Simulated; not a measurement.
# BaWO₄: the best doping with electrons

BaWO₄, tetragonal, space group I4₁/a (No. 88); a = 5.667 Å and c = 12.739 Å, at 300 K. Bands from the unnamed code (PBE, 10 × 10 × 10 k-points) were interpolated to a fine mesh. The curves assume rigid bands and one relaxation time τ for all carriers.

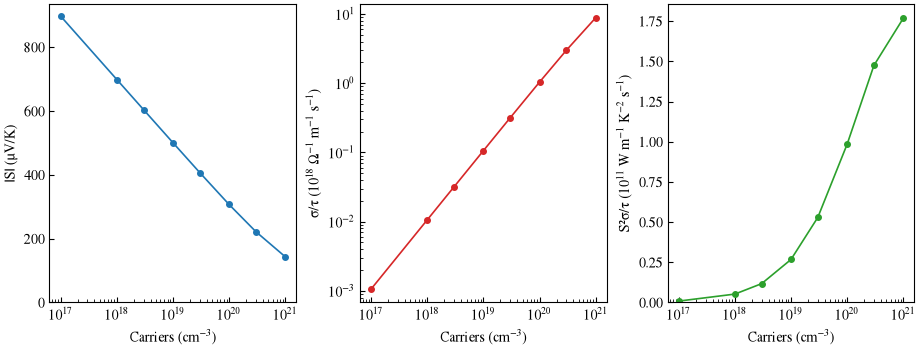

|S| falls with doping while the conductivity rises, so their combination S²σ has a best doping. Here S²σ/τ still rises at 10²¹ cm⁻³, the heaviest doping shown, where |S| is 143 µV/K. To turn this into a power factor one needs τ, which these bands don't give: with τ = 10 fs it would be 18 µW cm⁻¹ K⁻². A crystal with so wide a gap can hardly be doped like this; the curves show what its bands alone would give. The runs have no spin–orbit coupling.

Unless a measurement is named, the values are calculated.

Measured cost of this study's runs, whether or not they are used above (unnamed code, PBE, BaWO4, 12 atoms, k-mesh 6×6×6, cutoff 420 eV), all on 4 threads of Intel Xeon at 2.50GHz (Skylake/Cascade Lake), shared host:

| run | dense mesh | runs | wall time |
| --- | --- | --- | --- |
| SCF | – | 1 | 18 s |
| SCF, dense-mesh levels and bands, from a saved state | 10×10×10 | 1 | 57 s |
| SCF and states at listed k-points, from a saved state | – | 3 | 18 to 52 s each |

Each time is that of one step. Some steps read the files of earlier runs, which need not all be listed here.
